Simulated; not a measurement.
# WS2 (Tungstenite): the gap under strain at three levels

Does the cheap functional get the change of gap under strain right for WS2 (Tungstenite)?

Method: a semilocal functional, HSE06 and G0W0, plane waves, PAW.

**1. The starting structure**

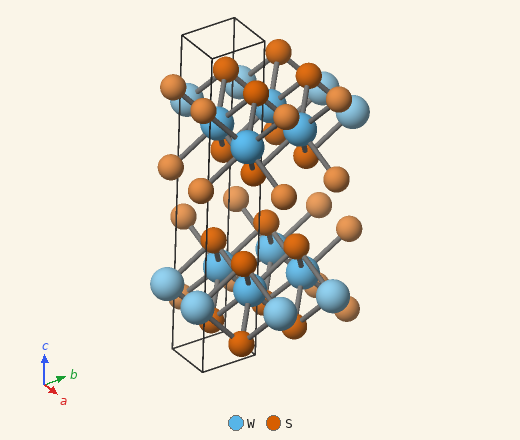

The cell as given, slightly off an axis (tungsten blue, sulfur orange). 2×2×1 cells are drawn. Some periodic images of atoms are drawn too.

The start is a cell from the Crystallography Open Database. Spin-orbit coupling is left out unless a step names it.

**2. Unstrained: relaxing the ions**

A relaxation at this level of theory: leftover forces would pass straight into the levels.

This step: DFT, PBE, plane waves, PAW; PAW set soft_1.

Contents of input.yaml:

```yaml
crystal:
  lattice:
    - [3.1532, 0.0, 0.0]
    - [-1.5766, 2.7307513032, 0.0]
    - [0.0, 0.0, 12.323]
  atoms:
    - { symbol: W, position: [0.3333333333, 0.6666666667, 0.25] }
    - { symbol: W, position: [0.6666666667, 0.3333333333, 0.75] }
    - { symbol: S, position: [0.3333333333, 0.6666666667, 0.6225] }
    - { symbol: S, position: [0.6666666667, 0.3333333333, 0.1225] }
    - { symbol: S, position: [0.3333333333, 0.6666666667, 0.8775] }
    - { symbol: S, position: [0.6666666667, 0.3333333333, 0.3775] }
kpoints:
  mp_grid: { grid: [9, 9, 2] }
hamiltonian:
  xc: pbe
  pseudopotentials: { kind: paw, paw: { folder: soft_1 } }
scf:
  occupations: { method: fermi_dirac, width: 0.02 }
relax:
  f_tol: 0.01
```

Started as:

```sh
$ dft run input.yaml --threads 4 --pin off --max-ram 138240MiB --backend cuda --events-out ev --progress --plain --runs-dir out --devices 1 --max-vram 26GiB
```

Numbers of over 12 decimals in the logs are rounded to 6 here.

Output:

```text
GPUs: using 1 of 1 available (devices: 1).
Engine: dft, x86_64-unknown-linux-gnu
Pseudopotentials: kind: paw
Pseudopotential: W, paw, valence charge 14, recommended cutoff 420 eV (normal), soft_1/W.paw
Pseudopotential: S, paw, valence charge 6, recommended cutoff 420 eV (normal), soft_1/S.paw
Functional definition: PBE
  parameter kappa = 0.804
  parameter beta = 0.066725
  exchange = pbe_x(kappa = kappa, mu = beta*pi^2/3)
  correlation = pbe_c(beta = beta)
device memory: the entry about to start is reckoned to put 1.3 GiB on a device that reports 25.8 GiB free
GPU FFT provider: cuFFT
GPU libraries: cuBLAS 13.8.2, cuFFT 12.4.0, cuSOLVER 12.3.4
Crystal: 6 atoms, lattice volume = 106.108 Å³
Basis set: ecut = 420 eV, 2057 PW (Γ), exchange–correlation on 48×48×180 points (8 copies of the dense FFT grid, shifted against one another)
Bands: 32, of which v1, the nominal top of the filled ones, is band 26 counted from 1 (25 counted from 0)
Symmetry: 24 space group operations
Space group: P63/mmc (ITA 194), of the structure as read, at distance tolerance 4.7e-5 Å
k-points: 24 of 162
Non-local potential: W, projectors of the file, l = 0: 3, l = 1: 2, l = 2: 2, l = 3: 1
Non-local potential: S, projectors of the file, l = 0: 2, l = 1: 2, l = 2: 1
PAW form: soft (Blöchl's): semilocal exchange-correlation on the pseudo side does not see the compensation charge
PAW one-centre angular grid: W, 590 points (default); XC on 64 Gauss nodes
PAW one-centre angular grid: S, 110 points (default); XC on 64 Gauss nodes
Initial density: superposition of atomic densities (chi_scale 0.1, normalization cell, long waves kept (reshape's long-wave potential 0.03 eV rms))
Initial wavefunctions: pseudopotential atomic-orbital guess
GPU buffer pool allocated for 51840 grid points (all kernels)
GPU transforms: local potential and band sums: pruned to the plane-wave sphere, on 24×24×90
Functional: x = pbe(κ = 0.804, μ = 0.219515), c = pbe(β = 0.066725)
SCF iter   1: F=—  HF=-24385.760612 eV  |F-HF|=—  |Δ(HF+E_count)|=         —  Δρ=4.14e-2  dr2=2.93e0  ethr=3.10e-3  ⟨swp⟩=8.1  Hψ=4329  notcnv=0
preconditioner: auto → Resta (q_TF=auto, 2.423 Å⁻¹)  ε∞=7.3  [insulator: Δε(μ)=0.956 eV  Ē_g=8.598 eV  σ=0.020 eV  W_gap=1.00  n_scr=26 (ndim 8)  ℏωp=21.6 eV  f_vac=0.001  D(μ)=0.00/eV (n_scr^D=0)  ε∞_Penn≈7.3]
SCF iter   2: F=—  HF=-24385.170450 eV  |F-HF|=—  |Δ(HF+E_count)|=   5.90e-1  Δρ=2.35e-2  dr2=9.57e-1  ethr=3.10e-3  ⟨swp⟩=3.1  Hψ=1390  notcnv=0
SCF iter   3: F=—  HF=-24384.933100 eV  |F-HF|=—  |Δ(HF+E_count)|=   2.37e-1  Δρ=4.15e-3  dr2=1.91e-2  ethr=1.84e-3  ⟨swp⟩=3.1  Hψ=1372  notcnv=0
SCF iter   4: F=—  HF=-24384.938481 eV  |F-HF|=—  |Δ(HF+E_count)|=   5.38e-3  Δρ=1.74e-3  dr2=1.58e-2  ethr=3.68e-5  ⟨swp⟩=3.1  Hψ=1654  notcnv=0
SCF iter   5: F=—  HF=-24384.936640 eV  |F-HF|=—  |Δ(HF+E_count)|=   1.84e-3  Δρ=7.75e-4  dr2=1.57e-3  ethr=3.04e-5  ⟨swp⟩=2.2  Hψ=1110  notcnv=0
SCF iter   6: F=—  HF=-24384.937108 eV  |F-HF|=—  |Δ(HF+E_count)|=   4.68e-4  Δρ=3.61e-4  dr2=1.69e-4  ethr=3.01e-6  ⟨swp⟩=2.5  Hψ=1331  notcnv=0
SCF iter   7: F=—  HF=-24384.937174 eV  |F-HF|=—  |Δ(HF+E_count)|=   6.63e-5  Δρ=8.69e-5  dr2=1.24e-5  ethr=3.24e-7  ⟨swp⟩=2.0  Hψ=1127  notcnv=0
SCF iter   8: F=-24384.937186 eV  HF=-24384.937186 eV  |F-HF|=1.74e-7  |Δ(HF+E_count)|=   1.18e-5  Δρ=1.52e-5  dr2=2.96e-7  ethr=4.81e-9  ⟨swp⟩=5.9  Hψ=3145  notcnv=0
SCF 1 converged in 8 iterations: F = -24384.937186 eV  dr2 = 2.96e-7
[...]
relax step   1: F+E_penalty+E_count = -24384.93718640 eV  Δ(F+E_penalty+E_count) = +0.000e0 eV  max|allowed force component| = 1.137e-1 eV/Å  Δτ_max = 0.0000 Å  (8 SCF iters, dr2 threshold 2.50e-6 eV, accepted)
[...]
relax step   2: F+E_penalty+E_count = -24384.93804272 eV  Δ(F+E_penalty+E_count) = -8.563e-4 eV  max|allowed force component| = 6.312e-2 eV/Å  Δτ_max = 0.0086 Å  (4 SCF iters, dr2 threshold 8.08e-7 eV, accepted)
[...]
relax step   4: F+E_penalty+E_count = -24384.93843108 eV  Δ(F+E_penalty+E_count) = +6.439e-10 eV  max|allowed force component| = 2.129e-4 eV/Å  Δτ_max = 0.0000 Å  (2 SCF iters, accepted)
SCF converged after 2 iterations
Free energy (F): -24384.938431 eV
Harris-Foulkes:  -24384.938431 eV  (|F-HF|=9.39e-10)
Internal energy: -24384.938431 eV  (E = F + TS)
E sigma→0 (E₀):  -24384.938431 eV
Fermi energy:    12.219402 eV
--- Per-component energies (eV) ---
  E_band       = -372.643953
  E_kinetic    = 1270.026664
  E_local      = -3383.925237  (includes V_loc(G=0)·N_el)
  E_nonlocal   = 87.766191
  E_hartree    = 1405.961209
  E_xc         = -892.588331
  E_vxc        = -795.837275  (∫ρ·V_xc dr)
  E_paw        = -19589.464055  (= ΣΔE_a)
  E_vpaw       = -362.600061  (= ΣTr[D̂ρ^β])
  E_aug_tail   = 0.000309  (compensation charges beyond the density's cutoff)
  E_ewald      = -3282.715179
  E_smearing   = -0.000000  (= −TS)
  E_closure    = 0.000000  (closes the sum)
  Σ components = -24384.938431   (vs F -24384.938431, Δ=0.00e0)
--- Forces (eV/Å), atoms counted from 1 ---
  atom   1  W      0.00000000    -0.00000000     0.00000000
  atom   2  W      0.00000000     0.00000000    -0.00000000
  atom   3  S     -0.00000000    -0.00000000    -0.00021293
  atom   4  S     -0.00000000     0.00000000    -0.00021293
  atom   5  S     -0.00000000    -0.00000000     0.00021293
  atom   6  S      0.00000000     0.00000000     0.00021293
  max |Σ_I F_I| component: 9.25e-18 eV/Å
--- Relaxed structure (4 steps of the walk, 4 accepted, 0 SCFs on fresh bases) ---
  F+E_penalty+E_count = -24384.93843108 eV   max|allowed force component| = 2.129e-4 eV/Å
  atoms:
    - { symbol: W, position: [0.333333, 0.666667, 0.25] }
    - { symbol: W, position: [0.666667, 0.333333, 0.75] }
    - { symbol: S, position: [0.333333, 0.666667, 0.622056] }
    - { symbol: S, position: [0.666667, 0.333333, 0.122056] }
    - { symbol: S, position: [0.333333, 0.666667, 0.877944] }
    - { symbol: S, position: [0.666667, 0.333333, 0.377944] }
```

Wall time 6.4 s (1 × NVIDIA H100 80GB HBM3 (shared by 3 runs) with 4 threads of AMD EPYC 7R13 (Zen 3), shared host); peak memory 0.96 GiB; 4.4 s of CPU time.

The steps of the relaxation:

| step | energy less that of the first step (eV) | largest force component (eV/Å) |
| --- | --- | --- |
| 1 | 0.0000 | 0.1137 |
| 2 | -0.0009 | 0.0631 |
| 3 | -0.0012 | 0.0002 |
| 4 | -0.0012 | 0.0002 |

Forces are held to the 24 operations that the run works with; a distortion that breaks them can't arise in this run.

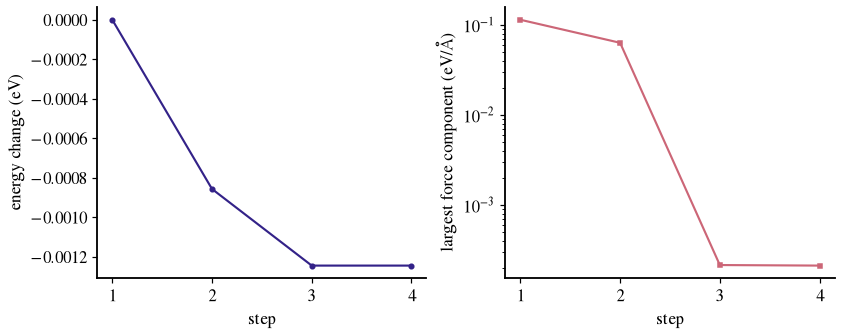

Energy and largest force along the relaxation.

Final coordinates:

```xyz
6
Lattice="3.1532 0.0000 0.0000 -1.5766 2.7308 0.0000 0.0000 0.0000 12.3230" Properties=species:S:1:pos:R:3 pbc="T T T"
W     0.0000    1.8205    3.0808
W     1.5766    0.9103    9.2423
S     0.0000    1.8205    7.6656
S     1.5766    0.9103    1.5041
S     0.0000    1.8205   10.8189
S     1.5766    0.9103    4.6574
```

**3. Unstrained: PBE**

Contents of input.yaml:

```yaml
crystal:
  lattice:
    - [3.1532, 0.0, 0.0]
    - [-1.5766, 2.7307513032, 0.0]
    - [0.0, 0.0, 12.323]
  atoms:
    - { symbol: W, position: [0.3333333333, 0.6666666667, 0.25] }
    - { symbol: W, position: [0.6666666667, 0.3333333333, 0.75] }
    - { symbol: S, position: [0.3333333333, 0.6666666667, 0.6220557774] }
    - { symbol: S, position: [0.6666666667, 0.3333333333, 0.1220557774] }
    - { symbol: S, position: [0.3333333333, 0.6666666667, 0.8779442226] }
    - { symbol: S, position: [0.6666666667, 0.3333333333, 0.3779442226] }
kpoints:
  mp_grid: { grid: [12, 12, 2] }
  band_path:
    path:
      - [0.0, 0.0, 0.0]
      - [0.5, 0.0, 0.0]
      - [0.33333333, 0.33333333, 0.0]
      - [0.0, 0.0, 0.5]
      - [0.5, 0.0, 0.5]
      - [0.33333333, 0.33333333, 0.5]
      - [0.1666666667, 0.1666666667, 0.0]
    npoints: 1
hamiltonian:
  xc: pbe
  pseudopotentials: { kind: paw, paw: { folder: soft_1 } }
scf:
  occupations: { method: fermi_dirac, width: 0.02 }
  n_extra_bands: 6
output:
  eigenvalues: true
  forces: true
  stress: true
```

Output:

```text
[...]
GPUs: using 1 of 1 available (devices: 1).
[...]
GPU FFT provider: cuFFT
GPU libraries: cuBLAS 13.8.2, cuFFT 12.4.0, cuSOLVER 12.3.4
Crystal: 6 atoms, lattice volume = 106.108 Å³
Basis set: ecut = 420 eV, 2057 PW (Γ), exchange–correlation on 48×48×180 points (8 copies of the dense FFT grid, shifted against one another)
Bands: 32, of which v1, the nominal top of the filled ones, is band 26 counted from 1 (25 counted from 0)
Symmetry: 24 space group operations
[...]
k-points: 38 of 288
[...]
GPU buffer pool allocated for 51840 grid points (all kernels)
[...]
SCF iter   1: F=—  HF=-24385.759547 eV  |F-HF|=—  |Δ(HF+E_count)|=         —  Δρ=4.12e-2  dr2=2.93e0  ethr=3.10e-3  ⟨swp⟩=9.0  Hψ=6845  notcnv=0
[...]
SCF iter   9: F=-24384.938746 eV  HF=-24384.938746 eV  |F-HF|=2.73e-9  |Δ(HF+E_count)|=   1.68e-7  Δρ=1.54e-6  dr2=2.77e-9  ethr=1.92e-10  ⟨swp⟩=8.5  Hψ=5797  notcnv=0
SCF 1 converged in 9 iterations: F = -24384.938746 eV  dr2 = 2.77e-9
[...]
NSCF: frozen V_eff on 7 k-points
SCF converged after 9 iterations
Free energy (F): -24384.938746 eV
[...]
Internal energy: -24384.938746 eV  (E = F + TS)
E sigma→0 (E₀):  -24384.938746 eV
Fermi energy:    12.172882 eV
[...]
--- Forces (eV/Å), atoms counted from 1 ---
  atom   1  W      0.00000000    -0.00000000     0.00000000
  atom   2  W      0.00000000     0.00000000    -0.00000000
  atom   3  S      0.00000000    -0.00000000     0.00027764
  atom   4  S      0.00000000     0.00000000     0.00027764
  atom   5  S     -0.00000000    -0.00000000    -0.00027764
  atom   6  S      0.00000000     0.00000000    -0.00027764
  max |Σ_I F_I| component: 5.32e-17 eV/Å
--- Stress (GPa, compression-positive) ---
        4.019291       0.000000      -0.000000
        0.000000       4.019291       0.000000
       -0.000000       0.000000       3.369685
  P = ⅓ Tr σ = 3.8028 GPa (38.028 kbar)
--- Band table (eV; the first three rows and the last of 38) ---
  k-point 0: bands = [... 22 lower, 9.5556, 10.2056, 10.4739, 11.7046, 14.0287, 14.0287, 14.0403, 14.0403, ... 2 higher]
  k-point 1: bands = [... 22 lower, 9.5280, 9.5280, 11.3881, 11.3881, 14.0199, 14.0199, 14.0199, 14.0199, ... 2 higher]
  k-point 2: bands = [... 22 lower, 9.5498, 10.3749, 10.4900, 11.4807, 13.8855, 13.9289, 13.9470, 13.9889, ... 2 higher]
  k-point 37: bands = [... 22 lower, 8.5991, 8.5991, 11.0706, 11.0706, 13.0406, 13.0406, 14.2793, 14.2793, ... 2 higher]
```

Elapsed: 5.6 s, on 1 × NVIDIA H100 80GB HBM3 (shared by 3 runs) with 4 threads; peak memory 0.92 GiB.

Numbers from this step:

```
pressure             : 3.803 GPa
gap                  : 0.9723 eV
valence top at       : Γ
conduction bottom at : k = (0.167, 0.167, 0.000)
least direct gap     : 1.852 eV
```

The gap is indirect, with the least direct gap 0.88 eV higher.

**4. Unstrained: G0W0**

Now the one-shot GW correction: screening in the RPA, then the self-energy of the levels asked for. This step takes PAW set soft_1 files.

This step: G0W0 on PBE, plane waves, PAW; PAW set soft_1.

input.yaml, the sections that differ from step 3:

```yaml
kpoints:
  mp_grid: { grid: [6, 6, 2] }
scf:
  occupations: { method: fixed }
gw:
  n_empty_bands: 399
  ecut_chi: 140
  qp_bands: [v2, c2]
  qp_kpoints: band_edges
  screening: { model: contour_deformation }
# crystal, hamiltonian: as in step 3
# output: removed
```

Output:

```text
GPUs: using 1 of 1 available (devices: 1).
[...]
GPU FFT provider: cuFFT
GPU libraries: cuBLAS 13.8.2, cuFFT 12.4.0, cuSOLVER 12.3.4
Crystal: 6 atoms, lattice volume = 106.108 Å³
Basis set: ecut = 420 eV, 2057 PW (Γ)
Bands: 32, of which v1, the nominal top of the filled ones, is band 26 counted from 1 (25 counted from 0)
Symmetry: 24 space group operations
[...]
k-points: 14 of 72
[...]
GPU buffer pool allocated for 51840 grid points (all kernels)
[...]
SCF iter   1: F=—  HF=-24385.756019 eV  |F-HF|=—  |Δ(HF+E_count)|=         —  Δρ=4.10e-2  dr2=2.89e0  ethr=3.10e-3  ⟨swp⟩=4.8  Hψ=2062  notcnv=0  defer=29
[...]
SCF iter   9: F=-24384.935387 eV  HF=-24384.935387 eV  |F-HF|=3.32e-9  |Δ(HF+E_count)|=   4.59e-7  Δρ=1.84e-6  dr2=2.99e-9  ethr=1.92e-10  ⟨swp⟩=7.1  Hψ=1807  notcnv=0
SCF 1 converged in 9 iterations: F = -24384.935387 eV  dr2 = 2.99e-9
[...]
NSCF: frozen V_eff on 14 k-points, pencils in batches of 32, up to order 128
[...]
G₀W₀ screening: q 1/14
[... further progress lines ...]
SCF converged after 9 iterations
Free energy (F): -24384.935387 eV
[...]
Internal energy: -24384.935387 eV  (E = F + TS)
E sigma→0 (E₀):  -24384.935387 eV
Fermi energy:    11.704205 eV
[...]
--- Band table (eV; the first three rows and the last of 14) ---
  k-point 0: bands = [... 22 lower, 9.5555, 10.2052, 10.4736, 11.7042, 14.0289, 14.0289, 14.0405, 14.0405, ... 2 higher]
  k-point 1: bands = [... 22 lower, 9.5280, 9.5280, 11.3877, 11.3877, 14.0201, 14.0201, 14.0201, 14.0201, ... 2 higher]
  k-point 2: bands = [... 22 lower, 9.4001, 10.2515, 10.4457, 10.8693, 13.2725, 13.7120, 13.8836, 13.9479, ... 2 higher]
  k-point 13: bands = [... 22 lower, 8.5989, 8.5989, 11.0723, 11.0723, 13.0409, 13.0409, 14.2795, 14.2795, ... 2 higher]
--- G₀W₀: contour deformation, 7 samples at zero and on the imaginary axis and 1 off it, 72 q-points, 399 empty bands' worth ---
  eigenvalues of the whole cell's RPA ε∞ on this k-mesh (on a slab, of 1 + 4πα/V) = 5.9873, 13.9634, 13.9634; static W/v taken at q = 0 is 0.074971
  bands read: the sum over 425 bands ends inside a degenerate multiplet in 8 slots, whose members it reads at an even weight; the widest, k=0: bands 425 to 426 (counted from 1) at 1/2 each
  gw.qp_kpoints: band_edges: 10 of 14 stored k-points solved, in 1 pass; an edge of the gap read off the rows below is read off those points alone
    valence top: of the k-points left out ik 6 came nearest to being solved in a further pass, in band 26 (counted from 1, as in the quasiparticle table): it holds the edge there only if its correction is more favourable than any solved in that band by at least 1.511 eV; those differ by 0.068 eV
    conduction bottom: of the k-points left out ik 4 came nearest to being solved in a further pass, in band 27 (counted from 1, as in the quasiparticle table): it holds the edge there only if its correction is more favourable than any solved in that band by at least 0.690 eV; those differ by 0.150 eV
    ik  band        ε_KS         Σx   Σc(E_QP)       V_xc       Z   E_QP_lin       E_QP  E_QP is
     0    25     10.4736   -18.2779     1.0030   -16.9819  0.7505    10.1792    10.1806  root
     0    26     11.7042   -19.4888     0.4609   -18.7994  0.7562    11.4752    11.4757  root
     0    27     14.0289   -13.7657    -4.3435   -18.4152  0.7572    14.3364    14.3349  root
     0    28     14.0289   -13.7657    -4.3435   -18.4152  0.7572    14.3364    14.3349  root
     1    25     11.3877   -19.1988     0.7270   -18.2008  0.7565    11.1159    11.1167  root
     1    26     11.3877   -19.1988     0.7270   -18.2008  0.7565    11.1159    11.1167  root
     1    27     14.0201   -13.7276    -4.3146   -18.3379  0.7563    14.3172    14.3158  root
     1    28     14.0201   -13.7276    -4.3146   -18.3379  0.7563    14.3172    14.3158  root
[...]
13    25     11.0723   -18.8349     0.5259   -18.0590  0.7592    10.8216    10.8223  root
    13    26     11.0723   -18.8349     0.5259   -18.0590  0.7592    10.8216    10.8223  root
    13    27     13.0409   -15.7442    -3.9379   -19.9271  0.7571    13.2866    13.2858  root
    13    28     13.0409   -15.7442    -3.9379   -19.9271  0.7571    13.2866    13.2858  root
```

Run time: 23 s. Hardware: 1 × NVIDIA H100 80GB HBM3 (shared by 3 runs) with 4 threads; peak memory 1.6 GiB.

This step gave:

| Quantity | Value |
| --- | --- |
| bands summed | 425 |
| RPA ε∞ on this mesh (eigenvalues) | 5.987, 13.96, 13.96 |
| plane waves in the screening matrix | 341 |
| q-points in the mesh | 72 |
| G0W0 gap on the mesh | 1.359 eV |
| k of the valence top | 0, 0, 0 |
| k of the conduction bottom | 0.1667, 0.1667, 0 |
| starting gap on the mesh | 0.9735 eV |
| Z at the valence top | 0.7562 |
| Z at the conduction bottom | 0.7675 |
| least direct G0W0 gap on the computed points | 2.331 eV |

The gap on the mesh goes from 0.97 eV to 1.36 eV, a correction of +0.39 eV. Between the two edge states, bare exchange in place of the xc potential would open the gap by 4.62 eV, and correlation takes back 4.23 eV.

**5. Unstrained: HSE06**

The screened hybrid is the usual rung above semilocal functionals: a quarter of exact exchange, cut off beyond a few ångström.

This step: DFT, HSE06, plane waves, PAW; PAW set soft_1.

input.yaml, as its differences from that of step 4:

```diff
@@ -14,4 +14,14 @@
   mp_grid: { grid: [6, 6, 2] }
+  band_path:
+    path:
+      - [0.0, 0.0, 0.0]
+      - [0.5, 0.0, 0.0]
+      - [0.33333333, 0.33333333, 0.0]
+      - [0.0, 0.0, 0.5]
+      - [0.5, 0.0, 0.5]
+      - [0.33333333, 0.33333333, 0.5]
+      - [0.1666666667, 0.1666666667, 0.0]
+    npoints: 1
 hamiltonian:
-  xc: pbe
+  xc: hse06
   pseudopotentials: { kind: paw, paw: { folder: soft_1 } }
@@ -19,7 +29,8 @@
   occupations: { method: fixed }
-gw:
-  n_empty_bands: 399
-  ecut_chi: 140
-  qp_bands: [v2, c2]
-  qp_kpoints: band_edges
-  screening: { model: contour_deformation }
+  n_extra_bands: 6
+output:
+  eigenvalues: true
+  write_density: true
+  write_potential: true
+  elf: true
+  volumetric_format: npy
```

Output:

```text
[...]
GPUs: using 1 of 1 available (devices: 1).
[...]
davidson cushion auto → on  (no smearing: the cushion is to keep the highest requested band from converging to the state above it; pin scf.eigensolver.cushion to override)
[...]
GPU FFT provider: cuFFT
GPU libraries: cuBLAS 13.8.2, cuFFT 12.4.0, cuSOLVER 12.3.4
Crystal: 6 atoms, lattice volume = 106.108 Å³
Basis set: ecut = 420 eV, 2057 PW (Γ)
Bands: 32, of which v1, the nominal top of the filled ones, is band 26 counted from 1 (25 counted from 0)
Symmetry: 24 space group operations
[...]
k-points: 14 of 72
[...]
GPU buffer pool allocated for 51840 grid points (all kernels)
[...]
SCF iter   1: F=—  HF=-24385.686573 eV  |F-HF|=—  |Δ(HF+E_count)|=         —  Δρ=4.25e-2  dr2=2.84e0  ethr=1.00e-1  ⟨swp⟩=3.9  Hψ=1368  notcnv=0
[...]
hybrid outer 2: dexx = +1.538e-6 eV, tail = 1.26e-7 eV, Δε = 1.78e-3 eV (about 1.14e-4 eV left of the loop's levels)
[...]
hybrid SCF converged: 2 outer / 9 inner (+6 warm-up), last move |dexx| = 1.54e-6 eV, tail = 1.26e-7 eV
Stability not checked: this state was not tested for a lower state beside it, because the functional holds exact exchange (a hybrid, or Hartree-Fock), whose exchange loop this test does not read (fock_operator; see scf.lower_state_search)
Free energy (F): -24388.901796 eV
Frozen-core exchange: fock
[...]
Internal energy: -24388.901796 eV  (E = F + TS)
E sigma→0 (E₀):  -24388.901796 eV
Fermi energy:    11.380667 eV
[...]
--- Band table (eV; the first three rows and the last of 14) ---
  k-point 0: bands = [... 22 lower, 8.9823, 9.5750, 10.0390, 11.3807, 14.3879, 14.3879, 14.4026, 14.4026, ... 2 higher]
  k-point 1: bands = [... 22 lower, 8.9504, 8.9504, 11.0130, 11.0130, 14.3854, 14.3854, 14.3854, 14.3854, ... 2 higher]
  k-point 2: bands = [... 22 lower, 8.7390, 9.6297, 9.9796, 10.4564, 13.5361, 13.9970, 14.2507, 14.2592, ... 2 higher]
  k-point 13: bands = [... 22 lower, 7.8052, 7.8052, 10.7132, 10.7132, 13.1881, 13.1881, 14.6849, 14.6849, ... 2 higher]
```

It took 21 s on 1 × NVIDIA H100 80GB HBM3 (shared by 3 runs) with 4 threads; peak memory 1.3 GiB.

Numbers from this step:

```
gap                     : 1.496 eV
valence top at          : Γ
conduction bottom at    : k = (0.167, 0.167, 0.000)
least direct gap        : 2.350 eV
exact-exchange fraction : 0.25
```

The gap stands +0.52 eV against PBE.

(Continued in part 2 of 4.)

[Paths, hosts, dates, memory and timing lines, banners, echoed tables and standing remarks are left out of the program output.]

[Logs are printed without paths, hosts, clocks, repeated set-up lines and the standing remarks that a program may print on its own settings, such as how far it seeks lower states.]

[Runs of the session that timed out or met a known fault of the program may be left out.]

[Cells called generated may have been cut or substituted from an entry of the Crystallography Open Database or the Materials Project.]

[Hosts, paths, dates, database ids (printed as entryN), source tags and the programs' standing remarks are cut or masked in the printed files.]
